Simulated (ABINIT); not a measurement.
**Run report: MoN$_{2}$, band-structure run (part 1 of 4)**

System: MoN$_{2}$ (C2/m, 6 atoms in the cell).
Method: Kohn-Sham DFT of a periodic cell, r2SCAN, JTH PAW PBE v2.0, no spin polarisation (ABINIT 10.8.3).

The structure derives from a Materials Project entry.

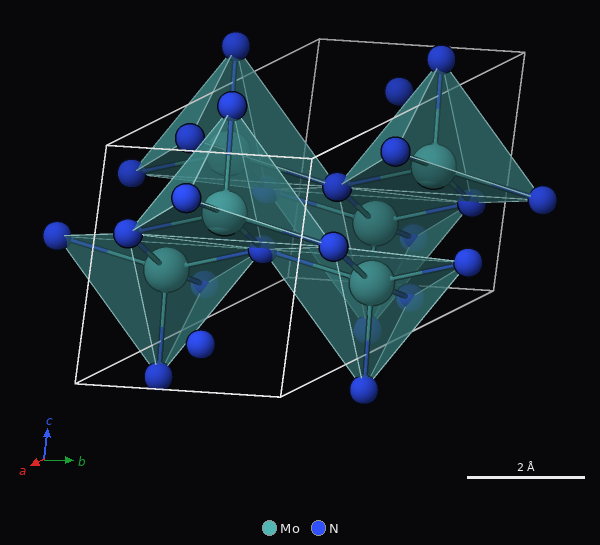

Figure 1. The input geometry (polyhedral view of the cell 2 times as large as that of the calculation, set on its symmetry axes, seen slightly off an axis; polyhedra are completed across the faces of the cell).

**The input**
```
# Datasets: ground state, then fixed potential
ndtset 2

# Pseudopotentials
pp_dirpath "./"
pseudos "Mo.GGA_PBE-JTH.xml, N.GGA_PBE-JTH.xml"

# Structure
acell 3*1.0
rprim
    10.1378269689    -3.5319056858     0.0000000000
    10.1378269689     3.5319056858     0.0000000000
    -2.9966558788     0.0000000000     7.3192966745
ntypat 2
znucl 42 7
natom 6
typat 1 1 2 2 2 2
xcart
    11.5844564932     0.0000000000     2.2531942462
     5.6945415657     0.0000000000     5.0661024284
     9.3292456634     0.0000000000     6.1841615919
     7.9497523955     0.0000000000     1.1351350827
    15.2301024737     0.0000000000     4.0734081783
     2.0488955852     0.0000000000     3.2458884963
chkprim 0
chksymtnons 0
tolsym 1.0e-6

# Plane-wave basis
ecut 31.0
pawecutdg 53.0

# Exchange and correlation
ixc -497498
usekden 1
pawxcdev 0

# Bands and occupations
occopt 3
tsmear 0.05 eV

# SCF cycle
nstep 100

# Output
iomode 3
prtwf 0
prteig 0
prtebands 0
prtden1 1
prtkden1 1

# Dataset 1
kptopt1 1
ngkpt1 5 5 4
nshiftk1 1
shiftk1 0.0 0.0 0.0
nband1 29
tolvrs1 1.0e-7

# Dataset 2: bands along X-G-Y
iscf2 -2
getden2 1
getkden2 1
nband2 35
nbdbuf2 4
tolwfr2 1.0e-11
kptopt2 -2
ndivsm2 8
prteig2 1
kptbounds2
     0.0000000000     0.5000000000     0.0000000000
     0.0000000000     0.0000000000     0.0000000000
     0.0000000000     0.0000000000    -0.5000000000
```

Command:
```bash
mpirun --bind-to none -np 4 abinit run.abi > log 2>&1
```

**Output**
```
.Version 10.8.3 of ABINIT
 DATASET    1 : space group C2/m (# 12); Bravais mC (1-face-center monocl.)
================================================================================
 Values of the parameters that define the memory need for DATASET  1.
     intxc =       0    ionmov =       0      iscf =      17    lmnmax =      18
     lnmax =       6     mgfft =      54  mpssoang =       3    mqgrid =    3001
     natom =       6  nloc_mem =       2    nspden =       1   nspinor =       1
    nsppol =       1      nsym =       4    n1xccc =       1    ntypat =       2
    occopt =       3   xclevel =       2
       mpw =        4334          nfft =      116640          nkpt =          33
Pmy_natom=         2
 PAW method is used; the additional fine FFT grid is defined by:
   mgfftf=        72    nfftf =    279936
================================================================================
================================================================================

 DATASET    2 : space group C2/m (# 12); Bravais mC (1-face-center monocl.)
================================================================================
 Values of the parameters that define the memory need for DATASET  2.
     intxc =       0    ionmov =       0      iscf =      -2    lmnmax =      18
     lnmax =       6     mgfft =      54  mpssoang =       3    mqgrid =    3001
     natom =       6  nloc_mem =       2    nspden =       1   nspinor =       1
    nsppol =       1      nsym =       4    n1xccc =       1    ntypat =       2
    occopt =       3   xclevel =       2
       mpw =        4336          nfft =      116640          nkpt =          18
Pmy_natom=         2
 PAW method is used; the additional fine FFT grid is defined by:
   mgfftf=        72    nfftf =    279936
================================================================================
================================================================================

--------------------------------------------------------------------------------
------------- Echo of variables that govern the present computation ------------
--------------------------------------------------------------------------------
 -outvars: echo values of preprocessed input variables --------
            acell      1.0000000000E+00  1.0000000000E+00  1.0000000000E+00 Bohr
              amu      9.59400000E+01  1.40067400E+01
          chkprim           0
      chksymtnons           0
             ecut      3.10000000E+01 Hartree
           getden1          0
           getden2          1
          getkden1          0
          getkden2          1
             iscf1         17
             iscf2         -2
              ixc     -497498
           jdtset        1    2
           kptopt1          1
           kptopt2         -2
         kptrlatt        5    0    0      0    5    0      0    0    4
          kptrlen1     3.16359417E+01
          kptrlen2     3.00000000E+01
            natom           6
            nband1         29
            nband2         35
           nbdbuf1          0
           nbdbuf2          4
           ndtset           2
           ndivsm1          0
           ndivsm2          8
            ngfft          54      54      40
          ngfftdg          72      72      54
             nkpt1         33
             nkpt2         18
            nstep         100
             nsym           4
           ntypat           2
           occopt           3
        pawecutdg      5.30000000E+01 Hartree
         pawxcdev           0
        prtebands           0
           prteig1          0
           prteig2          1
          prtkden           1
            prtwf           0
            rprim      1.0137826969E+01 -3.5319056858E+00  0.0000000000E+00
                       1.0137826969E+01  3.5319056858E+00  0.0000000000E+00
                      -2.9966558788E+00  0.0000000000E+00  7.3192966745E+00
           shiftk1     0.00000000E+00  0.00000000E+00  0.00000000E+00
           shiftk2     5.00000000E-01  5.00000000E-01  5.00000000E-01
          spgroup          12
           tolsym      1.00000000E-06
           tolvrs1     1.00000000E-07
           tolvrs2     0.00000000E+00
           tolwfr1     0.00000000E+00
           tolwfr2     1.00000000E-11
           tsmear      1.83746611E-03 Hartree
            typat      1  1  2  2  2  2
          usekden           1
           useylm           1
           xangst      6.1302303727E+00 -7.8081527299E-17  1.1923390460E+00
                       3.0134216211E+00 -3.6122773215E-18  2.6808659514E+00
                       4.9368241966E+00  1.1279167483E-16  3.2725173808E+00
                       4.2068277972E+00  1.3015647802E-17  6.0068761665E-01
                       8.0594231433E+00 -1.0859086786E-16  2.1555547772E+00
                       1.0842288505E+00 -1.8103028057E-17  1.7176502202E+00
            xcart      1.1584456493E+01 -1.4755270209E-16  2.2531942462E+00
                       5.6945415657E+00 -6.8262148285E-18  5.0661024284E+00
                       9.3292456634E+00  2.1314537470E-16  6.1841615919E+00
                       7.9497523955E+00  2.4596009696E-17  1.1351350827E+00
                       1.5230102474E+01 -2.0520700004E-16  4.0734081783E+00
                       2.0488955852E+00 -3.4209765078E-17  3.2458884963E+00
             xred      6.1684600000E-01  6.1684600000E-01  3.0784300000E-01
                       3.8315400000E-01  3.8315400000E-01  6.9215700001E-01
                       5.8499500000E-01  5.8499500000E-01  8.4491200001E-01
                       4.1500500000E-01  4.1500500000E-01  1.5508800001E-01
                       8.3340500000E-01  8.3340500000E-01  5.5653000001E-01
                       1.6659500000E-01  1.6659500000E-01  4.4347000001E-01
            znucl       42.00000    7.00000

================================================================================

 chkinp: Checking input parameters for consistency, jdtset=   1.

 chkinp: Checking input parameters for consistency, jdtset=   2.

================================================================================
== DATASET  1 ==================================================================

--- !DatasetInfo
iteration_state: {dtset: 1, }
dimensions: {natom: 6, nkpt: 33, mband: 29, nsppol: 1, nspinor: 1, nspden: 1, mpw: 4334, }
cutoff_energies: {ecut:  31.0, pawecutdg:  53.0, }
electrons: {nelect:   4.80000000E+01, charge:   0.00000000E+00, occopt:   3.00000000E+00, tsmear:   1.83746611E-03, }
meta: {optdriver: 0, ionmov: 0, optcell: 0, iscf: 17, paral_kgb: 0, }
...

 Real(R)+Recip(G) space primitive vectors, cartesian coordinates (Bohr,Bohr^-1):
 R(1)= 10.1378270 -3.5319057  0.0000000  G(1)=  0.0493202 -0.1415666  0.0201926
 R(2)= 10.1378270  3.5319057  0.0000000  G(2)=  0.0493202  0.1415666  0.0201926
 R(3)= -2.9966559  0.0000000  7.3192967  G(3)=  0.0000000  0.0000000  0.1366251
 Unit cell volume ucvol=  5.2414726E+02 bohr^3
 Angles (23,13,12)=  1.10965167E+02  1.10965167E+02  3.84155320E+01 degrees

 Coarse grid specifications (used for wave-functions):

 getcut: wavevector=  0.0000  0.0000  0.0000  ngfft=  54  54  40
         ecut(hartree)=     31.000   => boxcut(ratio)=   2.00702

 Fine grid specifications (used for densities):

 getcut: wavevector=  0.0000  0.0000  0.0000  ngfft=  72  72  54
         ecut(hartree)=     53.000   => boxcut(ratio)=   2.04693

--- Pseudopotential description ------------------------------------------------
- pspini: atom type   1  psp file is ./Mo.GGA_PBE-JTH.xml
 Pseudopotential format is: paw10
 basis_size (lnmax)=  6 (lmn_size= 18), orbitals=   0   0   1   1   2   2
 Spheres core radius: rc_sph= 2.20740211
 Shapefunction is SIN type: shapef(r)=[sin(pi*r/rshp)/(pi*r/rshp)]**2
 Radius for shape functions =  1.91008465
 Compensation charge density is not taken into account in XC energy/potential

- pspini: atom type   2  psp file is ./N.GGA_PBE-JTH.xml
 Pseudopotential format is: paw10
 basis_size (lnmax)=  4 (lmn_size=  8), orbitals=   0   0   1   1
 Spheres core radius: rc_sph= 1.20497474
 Shapefunction is SIN type: shapef(r)=[sin(pi*r/rshp)/(pi*r/rshp)]**2
 Radius for shape functions =  1.00243812
 Compensation charge density is not taken into account in XC energy/potential

   3.25379722E+03                                ecore*ucvol(ha*bohr**3)
--------------------------------------------------------------------------------

================================================================================

--- !BeginCycle
iteration_state: {dtset: 1, }
solver: {iscf: 17, nstep: 100, nline: 4, wfoptalg: 10, }
tolerances: {tolvrs: 1.00E-07, }
...

     iter   Etot(hartree)      deltaE(h)  residm     nres2
 ETOT  1  -147.36086538851    -1.474E+02 1.067E+00 1.875E+02
 ETOT  2  -148.21823598469    -8.574E-01 5.453E-02 5.761E+01
 ETOT  3  -148.22254568889    -4.310E-03 1.544E-02 1.795E+01
 ETOT  4  -148.23291620957    -1.037E-02 9.305E-03 3.641E+01
 ETOT  5  -148.21096416675     2.195E-02 1.103E-02 2.731E-01
 ETOT  6  -148.21186545367    -9.013E-04 2.020E-03 1.280E-01
 ETOT  7  -148.21185101767     1.444E-05 1.928E-03 2.856E-02
 ETOT  8  -148.21183341128     1.761E-05 2.679E-03 5.303E-03
 ETOT  9  -148.21183153458     1.877E-06 1.222E-03 1.707E-04
 ETOT 10  -148.21183162122    -8.665E-08 1.828E-03 1.113E-04
 ETOT 11  -148.21183160955     1.168E-08 8.531E-04 4.599E-06
 ETOT 12  -148.21183163581    -2.626E-08 1.068E-03 2.575E-06
 ETOT 13  -148.21183164026    -4.445E-09 7.270E-04 9.680E-08

 At SCF step   13       nres2   =  9.68E-08 < tolvrs=  1.00E-07 =>converged.

Result for kinetic energy density :

--------------------------------------------------------------------------------
 Total kinetic energy density [Ha/Bohr^3]
)     Maximum=    2.6494E+00  at reduced coord.    0.1667    0.1667    0.4444
)     Minimum=    1.4993E-03  at reduced coord.    0.8056    0.8056    0.0370
   Integrated=    4.2141E+01
--------------------------------------------------------------------------------

 Cartesian components of stress tensor (hartree/bohr^3)
  sigma(1 1)=  1.00019844E-04  sigma(3 2)=  0.00000000E+00
  sigma(2 2)=  1.24663497E-04  sigma(3 1)= -5.36021616E-06
  sigma(3 3)=  1.57216524E-04  sigma(2 1)=  0.00000000E+00

--- !ResultsGS
iteration_state: {dtset: 1, }
comment   : Summary of ground state results
lattice_vectors:
- [ 10.1378270,  -3.5319057,   0.0000000, ]
- [ 10.1378270,   3.5319057,   0.0000000, ]
- [ -2.9966559,   0.0000000,   7.3192967, ]
lattice_lengths: [  10.73545,   10.73545,    7.90899, ]
lattice_angles: [110.965, 110.965,  38.416, ] # degrees, (23, 13, 12)
lattice_volume:   5.2414726E+02
convergence: {deltae: -4.445E-09, res2:  9.680E-08, residm:  7.270E-04, diffor: null, }
etotal    :  -1.48211832E+02
entropy   :   0.00000000E+00
fermie    :   2.27443034E-01
cartesian_stress_tensor: # hartree/bohr^3
- [  1.00019844E-04,   0.00000000E+00,  -5.36021616E-06, ]
- [  0.00000000E+00,   1.24663497E-04,   0.00000000E+00, ]
- [ -5.36021616E-06,   0.00000000E+00,   1.57216524E-04, ]
pressure_GPa:  -3.7453E+00
xred      :
- [  6.1685E-01,   6.1685E-01,   3.0784E-01, Mo]
- [  3.8315E-01,   3.8315E-01,   6.9216E-01, Mo]
- [  5.8499E-01,   5.8499E-01,   8.4491E-01,  N]
- [  4.1500E-01,   4.1500E-01,   1.5509E-01,  N]
- [  8.3340E-01,   8.3340E-01,   5.5653E-01,  N]
- [  1.6660E-01,   1.6660E-01,   4.4347E-01,  N]
cartesian_forces: # hartree/bohr
- [  5.41842852E-03,  -9.55625372E-20,  -6.58204043E-03, ]
- [ -5.41842852E-03,  -4.91390487E-19,   6.58204043E-03, ]
- [ -1.08665173E-02,   1.64668986E-18,   1.14889030E-02, ]
- [  1.08665173E-02,  -1.02141880E-18,  -1.14889030E-02, ]
- [ -2.40369854E-03,   1.13243483E-19,   5.46203964E-03, ]
- [  2.40369854E-03,  -1.51561522E-19,  -5.46203964E-03, ]
force_length_stats: {min:   5.96754923E-03, max:   1.58137943E-02, mean:   1.01022513E-02, }
...

 Integrated electronic density in atomic spheres:
 ------------------------------------------------
 Atom  Sphere_radius  Integrated_density
    1        2.20740         11.24165843
    2        2.20740         11.24165843
    3        1.20497          2.55927567
    4        1.20497          2.55927567
    5        1.20497          2.55840984
    6        1.20497          2.55840984

================================================================================

 ----iterations are completed or convergence reached----

 Mean square residual over all n,k,spin=   14.609E-07; max=  72.702E-05
 reduced coordinates (array xred) for    6 atoms
       0.616846000000      0.616846000000      0.307843000004
       0.383153999997      0.383153999997      0.692157000009
       0.584994999997      0.584994999997      0.844912000007
       0.415005000000      0.415005000000      0.155088000006
       0.833404999996      0.833404999996      0.556530000006
       0.166595000001      0.166595000001      0.443470000008
 rms dE/dt=  7.5629E-02; max dE/dt=  1.1665E-01; dE/dt below (all hartree)
    1      -0.054931090815     -0.054931090815      0.064413072287
    2       0.054931090815      0.054931090815     -0.064413072287
    3       0.110162872515      0.110162872515     -0.116653902507
    4      -0.110162872515     -0.110162872515      0.116653902507
    5       0.024368279916      0.024368279916     -0.047181345973
    6      -0.024368279916     -0.024368279916      0.047181345973

 cartesian coordinates (angstrom) at end:
    1      6.13023037273990    -0.00000000000000     1.19233904601791
    2      3.01342162106399    -0.00000000000000     2.68086595139090
    3      4.93682419663772     0.00000000000000     3.27251738075498
    4      4.20682779716617     0.00000000000000     0.60068761665382
    5      8.05942314333184    -0.00000000000000     2.15555477719991
    6      1.08422885047205    -0.00000000000000     1.71765022020889

 cartesian forces (hartree/bohr) at end:
    1      0.00541842852351    -0.00000000000000    -0.00658204042553
    2     -0.00541842852351    -0.00000000000000     0.00658204042553
    3     -0.01086651733675     0.00000000000000     0.01148890298985
    4      0.01086651733675    -0.00000000000000    -0.01148890298985
    5     -0.00240369854317     0.00000000000000     0.00546203964411
    6      0.00240369854317    -0.00000000000000    -0.00546203964411
 frms,max,avg= 6.3102241E-03 1.1488903E-02   0.000E+00  0.000E+00  0.000E+00 h/b
```

The r2SCAN band structure behind this (6 atoms in its input) took 3.3 min of wall time on 4 MPI ranks of Intel Xeon 6975P-C (Granite Rapids). The host was shared with other jobs.
